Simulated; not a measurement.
# Sensitivity of the G0W0 gap of Rb2CdSe2O6 (R-3m)

A base run on Rb2CdSe2O6 (R-3m), then changed inputs.

Program: an electronic-structure code. Level of theory: G0W0 on PBE, plane waves, PAW; PAW set soft_1. Results are calculated unless marked as measured.

## 1. The starting structure

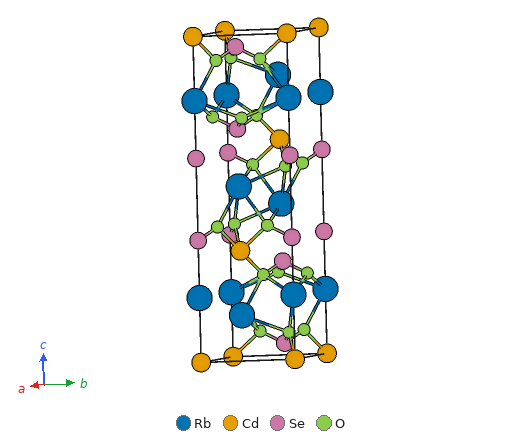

Start, viewed slightly off an axis; rubidium blue, cadmium orange, selenium pink, oxygen green. This picture shows the conventional cell, with its axes. Bonds to atoms that aren't drawn are left out. Some periodic images of atoms are drawn too.

Structure file:

```cif
data_structure
_symmetry_space_group_name_H-M 'P 1'
_symmetry_Int_Tables_number 1
_cell_length_a 7.3488
_cell_length_b 7.3488
_cell_length_c 7.3488
_cell_angle_alpha 46.063
_cell_angle_beta 46.063
_cell_angle_gamma 46.063
_cell_volume 187.74
loop_
_atom_site_label
_atom_site_type_symbol
_atom_site_fract_x
_atom_site_fract_y
_atom_site_fract_z
_atom_site_occupancy
Rb1 Rb 0.80227 0.80227 0.80227 1
Rb2 Rb 0.19773 0.19773 0.19773 1
Cd3 Cd 0.00000 0.00000 0.00000 1
Se4 Se 0.62585 0.62585 0.62585 1
Se5 Se 0.37415 0.37415 0.37415 1
O6 O 0.74481 0.27652 0.74481 1
O7 O 0.74481 0.74481 0.27652 1
O8 O 0.27652 0.74481 0.74481 1
O9 O 0.25519 0.72348 0.25519 1
O10 O 0.72348 0.25519 0.25519 1
O11 O 0.25519 0.25519 0.72348 1
```

Geometry: measured cell, ions relaxed with PBE. The runs that relaxed it are not among those shown.

## 2. The base run: 2×2×2 mesh, 426 empty bands, screening to 100 eV, PAW set soft_1 files

Now the one-shot GW correction: screening in the RPA, then the self-energy of the levels asked for. This step takes PAW set soft_1 files.

Input file input.yaml:

```yaml
crystal:
  lattice:
    - [2.87515, 1.6599686265, 6.5561666667]
    - [-2.87515, 1.6599686265, 6.5561666667]
    - [0.0, -3.3199372529, 6.5561666667]
  atoms:
    - { symbol: Rb, position: [0.8022665693, 0.8022665693, 0.8022665693] }
    - { symbol: Rb, position: [0.1977334307, 0.1977334307, 0.1977334307] }
    - { symbol: Cd, position: [0.0, 0.0, 0.0] }
    - { symbol: Se, position: [0.6258540386, 0.6258540386, 0.6258540386] }
    - { symbol: Se, position: [0.3741459614, 0.3741459614, 0.3741459614] }
    - { symbol: O, position: [0.7448088786, 0.27651698, 0.7448088786] }
    - { symbol: O, position: [0.7448088786, 0.7448088786, 0.27651698] }
    - { symbol: O, position: [0.27651698, 0.7448088786, 0.7448088786] }
    - { symbol: O, position: [0.2551911214, 0.72348302, 0.2551911214] }
    - { symbol: O, position: [0.72348302, 0.2551911214, 0.2551911214] }
    - { symbol: O, position: [0.2551911214, 0.2551911214, 0.72348302] }
kpoints:
  mp_grid: { grid: [2, 2, 2] }
hamiltonian:
  xc: pbe
  pseudopotentials: { kind: paw, paw: { folder: soft_1 } }
scf:
  occupations: { method: fixed }
gw:
  n_empty_bands: 426
  ecut_chi: 100
  qp_bands: [v3, c3]
  qp_kpoints: band_edges
  screening: { model: contour_deformation }
```

On the command line:

```bash
> dft run input.yaml --threads 2 --pin off --max-ram 92160MiB --backend cuda --events-out ev --progress --plain --runs-dir out --devices 1 --max-vram 13GiB
```

Numbers of over 12 decimals in the logs are rounded to 6 here.

What it wrote:

```text
GPUs: using 1 of 1 available (devices: 1).
Engine: dft, x86_64-unknown-linux-gnu
Pseudopotentials: kind: paw
Pseudopotential: Rb, paw, valence charge 9, recommended cutoff 420 eV (normal), soft_1/Rb.paw
Pseudopotential: Cd, paw, valence charge 20, recommended cutoff 420 eV (normal), soft_1/Cd.paw
Pseudopotential: Se, paw, valence charge 16, recommended cutoff 420 eV (normal), soft_1/Se.paw
Pseudopotential: O, paw, valence charge 6, recommended cutoff 420 eV (normal), soft_1/O.paw
Functional definition: PBE
  parameter kappa = 0.804
  parameter beta = 0.066725
  exchange = pbe_x(kappa = kappa, mu = beta*pi^2/3)
  correlation = pbe_c(beta = beta)
device memory: the entry about to start is reckoned to put 3.0 GiB on a device that reports 50.4 GiB free (of which the cap on the GPU budget leaves the run 13.0 GiB)
GPU FFT provider: cuFFT
GPU libraries: cuBLAS 13.8.2, cuFFT 12.4.0, cuSOLVER 12.3.4
Crystal: 11 atoms, lattice volume = 187.742 Å³
Basis set: ecut = 420 eV, 3717 PW (Γ)
Bands: 64, of which v1, the nominal top of the filled ones, is band 53 counted from 1 (52 counted from 0)
Symmetry: 12 space group operations
Space group: R-3m (ITA 166), of the structure as read, at distance tolerance 5.7e-5 Å
k-points: 4 of 8
Non-local potential: Rb, projectors of the file, l = 0: 3, l = 1: 2, l = 2: 2
Non-local potential: Cd, projectors of the file, l = 0: 3, l = 1: 2, l = 2: 2, l = 3: 1
Non-local potential: Se, projectors of the file, l = 0: 2, l = 1: 2, l = 2: 3, l = 3: 1
Non-local potential: O, projectors of the file, l = 0: 2, l = 1: 2, l = 2: 1
PAW form: soft (Blöchl's): semilocal exchange-correlation on the pseudo side does not see the compensation charge
PAW one-centre angular grid: Rb, 110 points (default); XC on 64 Gauss nodes
PAW one-centre angular grid: Cd, 590 points (default); XC on 64 Gauss nodes
PAW one-centre angular grid: Se, 590 points (default); XC on 64 Gauss nodes
PAW one-centre angular grid: O, 110 points (default); XC on 64 Gauss nodes
Initial density: superposition of atomic densities (chi_scale 0.1, normalization cell, long waves kept (reshape's long-wave potential 0.06 eV rms))
Initial wavefunctions: pseudopotential atomic-orbital guess
GPU buffer pool allocated for 125000 grid points (all kernels)
GPU transforms: local potential and band sums: pruned to the plane-wave sphere, on 50×50×50
Functional: x = pbe(κ = 0.804, μ = 0.219515), c = pbe(β = 0.066725)
SCF iter   1: F=—  HF=-29140.343493 eV  |F-HF|=—  |Δ(HF+E_count)|=         —  Δρ=8.32e-2  dr2=2.59e1  ethr=3.10e-3  ⟨swp⟩=4.8  Hψ=822  notcnv=0  defer=27
preconditioner: auto → Resta (q_TF=auto, 2.480 Å⁻¹)  ε∞=3.8  [insulator: Δε(μ)=2.700 eV  Ē_g=13.922 eV  n_scr=46 (ndim 8)  ℏωp=23.3 eV  f_vac=0.022  ε∞_Penn≈3.8]
[...]
device memory: the entry about to start is reckoned to put 1.3 GiB on a device that reports 50.0 GiB free (of which the cap on the GPU budget leaves the run 13.0 GiB)
NSCF: frozen V_eff on 1 k-points
SCF converged after 11 iterations
Free energy (F): -29131.052131 eV
Harris-Foulkes:  -29131.052131 eV  (|F-HF|=7.96e-9)
Internal energy: -29131.052131 eV  (E = F + TS)
E sigma→0 (E₀):  -29131.052131 eV
Fermi energy:    5.601621 eV
--- Per-component energies (eV) ---
  E_band       = -1532.025873
  E_kinetic    = 2035.533255
  E_local      = -14104.034877  (includes V_loc(G=0)·N_el)
  E_nonlocal   = 107.945445
  E_hartree    = 6443.819468
  E_xc         = -1005.412532
  E_vxc        = -1184.678091  (∫ρ·V_xc dr)
  E_paw        = -14580.925934  (= ΣΔE_a)
  E_vpaw       = -1274.433556  (= ΣTr[D̂ρ^β])
  E_aug_tail   = 0.004282  (compensation charges beyond the density's cutoff)
  E_ewald      = -8027.981240
  E_smearing   = -0.000000  (= −TS)
  E_closure    = -0.000000  (closes the sum)
  Σ components = -29131.052131   (vs F -29131.052131, Δ=0.00e0)
--- Band table (eV) ---
  k-point 0: bands = [... 49 lower, 5.3284, 5.4249, 5.4249, 5.4818, 9.4926, 10.3183, 10.3183, 10.9785, ... 7 higher]
  k-point 1: bands = [... 49 lower, 5.1302, 5.2936, 5.4511, 5.6016, 10.1867, 10.3376, 11.1019, 11.8973, ... 7 higher]
  k-point 2: bands = [... 49 lower, 5.1244, 5.4266, 5.4977, 5.5689, 10.1290, 10.4937, 11.0900, 11.8484, ... 7 higher]
  k-point 3: bands = [... 49 lower, 5.3356, 5.3607, 5.4484, 5.4582, 9.7724, 10.3448, 10.3999, 10.3999, ... 7 higher]
--- G₀W₀: contour deformation, 6 samples at zero and on the imaginary axis and 1 off it, 8 q-points, 426 empty bands' worth ---
  eigenvalues of the whole cell's RPA ε∞ on this k-mesh (on a slab, of 1 + 4πα/V) = 2.6791, 3.5367, 3.5367; static W/v taken at q = 0 is 0.301223
  bands read: the sum over 479 bands ends inside a degenerate multiplet in 1 slot, whose members it reads at an even weight; the widest, k=0: bands 479 to 480 (counted from 1) at 1/2 each
  gw.qp_kpoints: band_edges: 4 of 4 stored k-points solved, in 1 pass; an edge of the gap read off the rows below is read off those points alone
    ik  band        ε_KS         Σx   Σc(E_QP)       V_xc       Z   E_QP_lin       E_QP  E_QP is
     0    51      5.4249   -27.8315     4.5307   -22.4881  0.7576     4.6022     4.6122  root
     0    52      5.4249   -27.8315     4.5307   -22.4881  0.7576     4.6022     4.6122  root
     0    53      5.4818   -26.4157     4.9524   -20.6302  0.7440     4.6370     4.6487  root
     0    54      9.4926    -9.8562    -4.0704   -14.9272  0.8280    10.5026    10.4932  root
     0    55     10.3183   -10.9162    -3.2834   -15.3999  0.8061    11.5334    11.5186  root
     0    56     10.3183   -10.9162    -3.2834   -15.3999  0.8061    11.5334    11.5186  root
     1    51      5.2936   -23.0815     3.4627   -18.6583  0.7687     4.3197     4.3332  root
     1    52      5.4511   -27.6867     4.5906   -22.2943  0.7559     4.6396     4.6494  root
[...]
3    53      5.4582   -23.7000     3.4124   -19.3866  0.7696     4.5458     4.5571  root
     3    54      9.7724   -10.7455    -4.1717   -16.0836  0.8213    10.9524    10.9388  root
     3    55     10.3448   -10.2359    -3.8134   -15.2108  0.8222    11.5198    11.5062  root
     3    56     10.3999   -10.9143    -3.3661   -15.5027  0.8048    11.6380    11.6222  root
```

Run time: 6.4 s. Hardware: 1 × NVIDIA H100 80GB HBM3 (shared by 6 runs) with 2 threads of AMD EPYC 7R13 (Zen 3), shared host; peak memory 1.4 GiB.

Reading the cycles: dr2 is the Hartree energy of the density residual (eV), the measure of convergence; HF is the Harris–Foulkes estimate of the energy, which meets the free energy F at convergence.

Numbers from this step:

| Item | Value |
| --- | --- |
| bands summed | 479 |
| RPA ε∞ on this mesh (eigenvalues) | 2.679, 3.537, 3.537 |
| plane waves in the screening matrix | 419 |
| q-points in the mesh | 8 |
| G0W0 gap on the mesh | 5.763 eV |
| k of the valence top | 0, 0, -0.5 |
| k of the conduction bottom | 0, 0, 0 |
| starting gap on the mesh | 3.891 eV |
| Z at the valence top | 0.7649 |
| Z at the conduction bottom | 0.8280 |
| least direct G0W0 gap on the computed points | 5.845 eV |

The gap on the mesh goes from 3.89 eV to 5.76 eV, a correction of +1.87 eV. Between the two edge states, bare exchange in place of the xc potential would open the gap by 9.63 eV, and correlation takes back 7.75 eV.

## 3. Variant: potentials

Other atomic data (norm-conserving) test the pseudisation: the cutoff goes from 420 to 1240 eV, with the same valence electrons.

This step: G0W0 on PBE, plane waves, norm-conserving pseudopotentials.

input.yaml, as its differences from that of step 2:

```diff
@@ -21,3 +21,3 @@
   xc: pbe
-  pseudopotentials: { kind: paw, paw: { folder: soft_1 } }
+  pseudopotentials: { kind: nc }
 scf:
```

What it wrote:

```text
GPUs: using 1 of 1 available (devices: 1).
[...]
GPU FFT provider: cuFFT
GPU libraries: cuBLAS 13.8.2, cuFFT 12.4.0, cuSOLVER 12.3.4
Crystal: 11 atoms, lattice volume = 187.742 Å³
Basis set: ecut = 1240 eV, 18619 PW (Γ)
Bands: 64, of which v1, the nominal top of the filled ones, is band 53 counted from 1 (52 counted from 0)
Symmetry: 12 space group operations
[...]
k-points: 4 of 8
[...]
GPU buffer pool allocated for 729000 grid points (all kernels)
[...]
SCF iter   1: F=—  HF=-15628.798790 eV  |F-HF|=—  |Δ(HF+E_count)|=         —  Δρ=9.04e-2  dr2=2.69e1  ethr=3.10e-3  ⟨swp⟩=7.2  Hψ=1131  notcnv=0  defer=29
[...]
SCF iter  10: F=-15618.844833 eV  HF=-15618.844833 eV  |F-HF|=4.42e-9  |Δ(HF+E_count)|=   3.69e-7  Δρ=3.70e-6  dr2=2.40e-8  ethr=9.43e-11  ⟨swp⟩=18.8  Hψ=1435  notcnv=0
SCF 1 converged in 10 iterations: F = -15618.844833 eV  dr2 = 2.40e-8
[...]
0    51      5.7159   -27.8224     4.5244   -22.4731  0.7573     4.8808     4.8911  root
     0    52      5.7159   -27.8224     4.5244   -22.4731  0.7573     4.8808     4.8911  root
     0    53      5.7807   -26.4175     4.9476   -20.6264  0.7438     4.9252     4.9372  root
     0    54      9.7911    -9.8667    -4.0761   -14.9485  0.8279    10.8062    10.7967  root
     0    55     10.5860   -10.9390    -3.2825   -15.4360  0.8058    11.8157    11.8005  root
     0    56     10.5860   -10.9390    -3.2825   -15.4360  0.8058    11.8157    11.8005  root
     1    51      5.5709   -23.0939     3.4702   -18.6635  0.7683     4.5971     4.6107  root
     1    52      5.7430   -27.6774     4.5854   -22.2784  0.7555     4.9192     4.9293  root
[...]
3    53      5.7470   -26.3461     4.9498   -20.5448  0.7437     4.8833     4.8956  root
     3    54     10.0634   -10.7460    -4.1756   -16.0920  0.8213    11.2476    11.2339  root
     3    55     10.6223   -10.2865    -3.8075   -15.2624  0.8220    11.8044    11.7907  root
     3    56     10.6653   -10.9340    -3.3647   -15.5360  0.8045    11.9189    11.9026  root
[key lines of the parts left out:]
SCF converged after 10 iterations
Free energy (F): -15618.844833 eV
Fermi energy:    5.879425 eV
```

Wall time 24 s (1 × NVIDIA H100 80GB HBM3 (shared by 6 runs) with 2 threads); peak memory 2.2 GiB.

The G0W0 gap on the mesh is 5.792 eV.

Against the base:

```
setting            base          variant
  files  PAW set soft_1  norm-conserving
```

```
                                    quantity  variant   base
                    starting gap on the mesh    3.912  3.891
                        G0W0 gap on the mesh    5.792  5.763
least direct G0W0 gap on the computed points    5.860  5.845
                        Z at the valence top    0.764  0.765
                  Z at the conduction bottom    0.828  0.828
```

## 4. Variant: potentials

This step: G0W0 on PBE, plane waves, PAW.

input.yaml, as its differences from that of step 3:

```diff
@@ -21,3 +21,3 @@
   xc: pbe
-  pseudopotentials: { kind: nc }
+  pseudopotentials: { kind: paw, source: dft }
 scf:
```

What it wrote:

```text
GPUs: using 1 of 1 available (devices: 1).
[...]
GPU FFT provider: cuFFT
GPU libraries: cuBLAS 13.8.2, cuFFT 12.4.0, cuSOLVER 12.3.4
Crystal: 11 atoms, lattice volume = 187.742 Å³
Basis set: ecut = 930 eV, 12117 PW (Γ)
Bands: 64, of which v1, the nominal top of the filled ones, is band 53 counted from 1 (52 counted from 0)
Symmetry: 12 space group operations
[...]
k-points: 4 of 8
[...]
GPU buffer pool allocated for 729000 grid points (all kernels)
[...]
SCF iter   1: F=—  HF=-29155.294958 eV  |F-HF|=—  |Δ(HF+E_count)|=         —  Δρ=8.74e-2  dr2=2.60e1  ethr=3.10e-3  ⟨swp⟩=7.8  Hψ=982  notcnv=0  defer=31
[...]
SCF iter  10: F=-29145.878535 eV  HF=-29145.878535 eV  |F-HF|=5.26e-9  |Δ(HF+E_count)|=   1.38e-6  Δρ=5.64e-6  dr2=6.16e-8  ethr=9.43e-11  ⟨swp⟩=16.5  Hψ=1802  notcnv=0
SCF 1 converged in 10 iterations: F = -29145.878535 eV  dr2 = 6.16e-8
[...]
0    51      5.7110   -27.8180     4.5146   -22.4729  0.7576     4.8701     4.8805  root
     0    52      5.7110   -27.8180     4.5146   -22.4729  0.7576     4.8701     4.8805  root
     0    53      5.7698   -26.4122     4.9441   -20.6239  0.7441     4.9137     4.9256  root
     0    54      9.7826    -9.8396    -4.0818   -14.9075  0.8281    10.7777    10.7687  root
     0    55     10.6000   -10.9219    -3.2908   -15.4075  0.8062    11.8095    11.7948  root
     0    56     10.6000   -10.9219    -3.2908   -15.4075  0.8062    11.8095    11.7948  root
     1    51      5.5767   -23.0858     3.4579   -18.6597  0.7687     4.5947     4.6085  root
     1    52      5.7373   -27.6737     4.5759   -22.2792  0.7558     4.9085     4.9187  root
[...]
3    53      5.7415   -23.7025     3.4059   -19.3866  0.7696     4.8199     4.8315  root
     3    54     10.0644   -10.7315    -4.1851   -16.0667  0.8213    11.2278    11.2146  root
     3    55     10.6375   -10.2234    -3.8185   -15.1935  0.8223    11.8025    11.7892  root
     3    56     10.6815   -10.9204    -3.3736   -15.5105  0.8048    11.9136    11.8980  root
[key lines of the parts left out:]
SCF converged after 10 iterations
Free energy (F): -29145.878535 eV
Fermi energy:    5.885376 eV
```

Wall time 16 s (1 × NVIDIA H100 80GB HBM3 (shared by 6 runs) with 2 threads); peak memory 2.1 GiB; 18 s of CPU time.

The G0W0 gap on the mesh is 5.765 eV.

Against the base:

```
setting            base   variant
  files  PAW set soft_1  hard PAW
```

```
                                    quantity  variant   base
                    starting gap on the mesh    3.897  3.891
                        G0W0 gap on the mesh    5.765  5.763
least direct G0W0 gap on the computed points    5.843  5.845
                        Z at the valence top    0.765  0.765
                  Z at the conduction bottom    0.828  0.828
```

## 5. Variant: frequency model

A plasmon pole stands in for the full frequency dependence of the screening; this run shows what that costs in accuracy.

This step: G0W0 on PBE, plane waves, PAW; PAW set soft_1.

input.yaml, as its differences from that of step 4:

```diff
@@ -21,3 +21,3 @@
   xc: pbe
-  pseudopotentials: { kind: paw, source: dft }
+  pseudopotentials: { kind: paw, paw: { folder: soft_1 } }
 scf:
@@ -29,2 +29,2 @@
   qp_kpoints: band_edges
-  screening: { model: contour_deformation }
+  screening: { model: godby_needs }
```

What it wrote:

```text
GPUs: using 1 of 1 available (devices: 1).
[...]
GPU FFT provider: cuFFT
GPU libraries: cuBLAS 13.8.2, cuFFT 12.4.0, cuSOLVER 12.3.4
Crystal: 11 atoms, lattice volume = 187.742 Å³
Basis set: ecut = 420 eV, 3717 PW (Γ)
Bands: 64, of which v1, the nominal top of the filled ones, is band 53 counted from 1 (52 counted from 0)
Symmetry: 12 space group operations
[...]
k-points: 4 of 8
[...]
GPU buffer pool allocated for 125000 grid points (all kernels)
[...]
SCF iter   1: F=—  HF=-29140.343493 eV  |F-HF|=—  |Δ(HF+E_count)|=         —  Δρ=8.32e-2  dr2=2.59e1  ethr=3.10e-3  ⟨swp⟩=4.8  Hψ=822  notcnv=0  defer=27
[...]
SCF iter  11: F=-29131.052131 eV  HF=-29131.052131 eV  |F-HF|=7.96e-9  |Δ(HF+E_count)|=   2.10e-7  Δρ=1.97e-6  dr2=7.74e-9  ethr=9.43e-11  ⟨swp⟩=11.5  Hψ=1098  notcnv=0
SCF 1 converged in 11 iterations: F = -29131.052131 eV  dr2 = 7.74e-9
[...]
0    51      5.4249   -27.8315     4.5474   -22.4881  0.7862     4.6248     4.6290  root
     0    52      5.4249   -27.8315     4.5474   -22.4881  0.7862     4.6248     4.6290  root
     0    53      5.4818   -26.4157     4.9639   -20.6302  0.7759     4.6554     4.6602  root
     0    54      9.4926    -9.8562    -4.0327   -14.9272  0.8431    10.5357    10.5309  root
     0    55     10.3183   -10.9162    -3.2233   -15.3999  0.8274    11.5847    11.5787  root
     0    56     10.3183   -10.9162    -3.2233   -15.3999  0.8274    11.5847    11.5787  root
     1    51      5.2936   -23.0815     3.4414   -18.6583  0.7982     4.3065     4.3119  root
     1    52      5.4511   -27.6867     4.6085   -22.2943  0.7846     4.6632     4.6673  root
[...]
3    53      5.4582   -23.7000     3.4036   -19.3866  0.7976     4.5439     4.5483  root
     3    54      9.7724   -10.7455    -4.1204   -16.0836  0.8375    10.9968    10.9900  root
     3    55     10.3448   -10.2359    -3.7834   -15.2108  0.8401    11.5422    11.5363  root
     3    56     10.3999   -10.9143    -3.3040   -15.5027  0.8266    11.6908    11.6844  root
[key lines of the parts left out:]
SCF converged after 11 iterations
Free energy (F): -29131.052131 eV
Fermi energy:    5.601621 eV
```

Elapsed: 17 s, on 1 × NVIDIA H100 80GB HBM3 (shared by 6 runs) with 2 threads; peak memory 1.4 GiB; 18 s of CPU time.

The G0W0 gap on the mesh is 5.803 eV.

Against the base:

```
        setting                 base       variant
frequency model  contour deformation  plasmon pole
```

```
                                    quantity  variant   base
                    starting gap on the mesh    3.891  3.891
                        G0W0 gap on the mesh    5.803  5.763
least direct G0W0 gap on the computed points    5.871  5.845
                        Z at the valence top    0.785  0.765
                  Z at the conduction bottom    0.843  0.828
```

## 6. Results

| Item | Value |
| --- | --- |
| base | 5.76 eV, 6.4 s |
| potentials | 5.79 eV, 24 s |
| potentials | 5.77 eV, 16 s |
| frequency model | 5.80 eV, 17 s |

**Reading.** Potentials: the gap moves by +0.03 eV and the time by a factor of 3.8 (the plane-wave cutoff goes from 420 to 1240 eV). Potentials: the gap moves by +0.002 eV and the time by a factor of 2.5 (the plane-wave cutoff goes from 420 to 930 eV). Frequency model: the gap moves by +0.04 eV and the time by a factor of 2.7. All runs here use a coarse mesh and modest cutoffs; they test settings and are not final values. The 2×2×2 mesh is coarse for this cell (its supercell is 15 Å along the shortest edge). The RPA ε∞ on it, from the PBE start, is 2.68 and 3.54; such meshes misread the long-range screening, most where the gap is narrow. A d shell, filled or nearly so, lies near the gap. One-shot GW converges very slowly in bands there, not always from below, and on a semilocal start the gap tends to come out low; starts rich in exact exchange can overshoot instead. The many-body steps are scalar-relativistic: spin-orbit coupling is not in them.

[Paths, hosts, dates, memory and timing lines, banners, echoed tables and standing remarks are left out of the program output.]

[Logs are printed without paths, hosts, clocks, repeated set-up lines and the standing remarks that a program may print on its own settings, such as how far it seeks lower states.]

[Runs of the session that timed out or met a known fault of the program may be left out.]

[Cells called generated may have been cut or substituted from an entry of the Crystallography Open Database or the Materials Project.]

[Hosts, paths, dates, database ids (printed as entryN), source tags and the programs' standing remarks are cut or masked in the printed files.]
